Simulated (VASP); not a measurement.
# Electron bands of CaC₂, by element

CaC₂, tetragonal, space group I4/mmm (No. 139), a = 3.869 Å and c = 6.404 Å. Calculated in VASP with the PBEsol functional (14 × 14 × 14 k-points). The size of the dots shows how much of each state lies on each element, as shares of the weight projected on atoms.

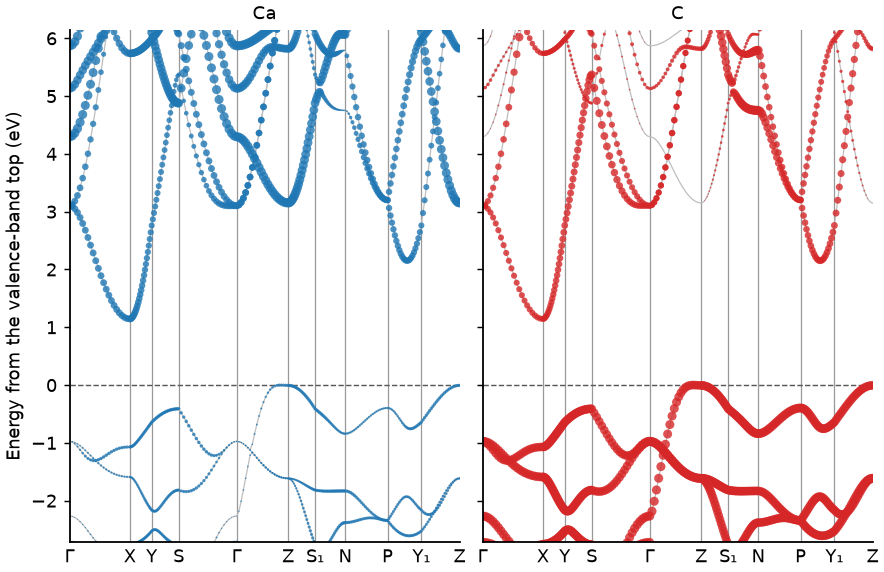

At the valence-band top, between Z and Γ (about 17 % of the way from Z), 89 % of the weight lies on C and 11 % on Ca. At the conduction-band bottom, at X, 56 % of the weight lies on Ca and 44 % on C. On the lines shown, the highest filled state is between Z and Γ (about 17 % of the way from Z), the lowest empty one at X. The gap between them is 1.14 eV and indirect; the smallest vertical gap is 2.22 eV, at X. Gaps from PBEsol tend to fall short of measured ones, often by a third or more. Whether CaC₂ takes this structure at room conditions isn't tested here.

Cost of the run (VASP, SCF and bands, PBEsol, CaC2, 3 atoms, k-mesh 14×14×14, cutoff 520 eV): 86 s of wall time on 4 MPI ranks of AMD EPYC 7R43 (Zen 3), shared host.
